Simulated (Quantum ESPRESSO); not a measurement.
## PbS: pressure against volume, fitted and tested on a withheld row

The database entry behind the starting cell differs from later determinations by our own check (about 0.1 % short), so it need not match the best structure at ambient conditions.

System: PbS, 1 Pb and 1 S in the cell, space group Fm-3m. From the study “Grüneisen parameters and expansion of PbS (Fm-3m)”.

Method: DFT PBE, scalar-relativistic, plane waves, GBRV ultrasoft pseudopotentials (Quantum ESPRESSO 7.5). Settings shared by all rows: cutoff 40 Ry, 10×10×10 k-mesh, fixed occupations, SCF threshold 1.00e-12 Ry. Imaginary modes appear at V/V0 = 1.03 and 1.05, so too few stable volumes remain for a free-energy fit. The supercell is 7.0 Å across at its narrowest and was not tested against a larger one: only its own wavevectors are exact, and acoustic branches between them, with the entropy at low temperature, can be off.

Each row is one run; the cell is scaled evenly and the fractional positions agree within 0.0002.

Computed values, one withheld (times on 4 MPI ranks of Arm Neoverse V1, shared host):

| volume (Å³/atom) | pressure (GPa) | time |
| --- | --- | --- |
| 26.25 | 1.713 | 8.3 s |
| 26.656 | ? | 12 s |
| 27.062 | -0.008 | 12 s |
| 27.468 | -0.771 | 13 s |
| 27.874 | -1.475 | 13 s |
| 28.415 | -2.329 | 13 s |

**Question.** Choose a law, fit it, and give the withheld pressure (volume = 26.656 Å³/atom).

**Law.** The bulk modulus is B = −dP/d ln V, and it changes with volume, so the pressure is fitted as a parabola in u = ln(V/27.468). In symbols, P = c0 + c1 u + c2 u², with pressure in GPa.

**Fit.** Least squares on 5 rows gives c0 = -0.77131, c1 = -49.7089 and c2 = 111.45.

| volume (Å³/atom) | u | computed | fit | computed − fit |
| --- | --- | --- | --- | --- |
| 26.25 | -0.045356 | 1.713 | 1.7125 | 0.0005 |
| 27.062 | -0.014891 | -0.008 | -0.0064 | -0.0016 |
| 27.468 | 0 | -0.771 | -0.7713 | 0.0003 |
| 27.874 | 0.014673 | -1.475 | -1.4767 | 0.0017 |
| 28.415 | 0.033895 | -2.329 | -2.3282 | -0.0008 |

At V = 27.468, where u = 0, the slope gives B = −dP/d ln V = 49.7 GPa. The fit crosses zero pressure at u = -0.015, V = 27.06 Å³/atom.

**Prediction.** At volume = 26.656 Å³/atom, u = -0.030007, so the law predicts 0.8207 GPa. The computed value is 0.818 GPa, 0.0027 below the prediction (0.3 % of it). The row lies between fitted rows, so this is an interpolation. The miss is 2.4 times the rms residual of the fit, 0.0011.

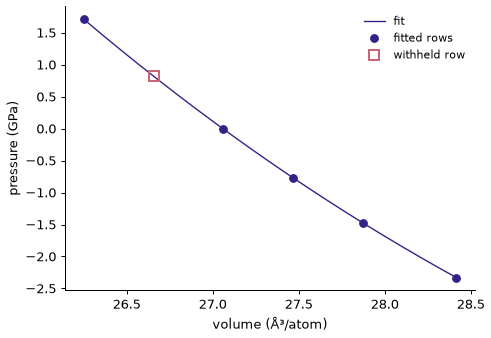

The rows, the fitted law and the withheld row.

[Hosts, paths, dates, database ids (printed as entryN), source tags and the programs' standing remarks are cut or masked in the printed files.]

[A step with changed settings may run another functional than the one named; its input shows which.]
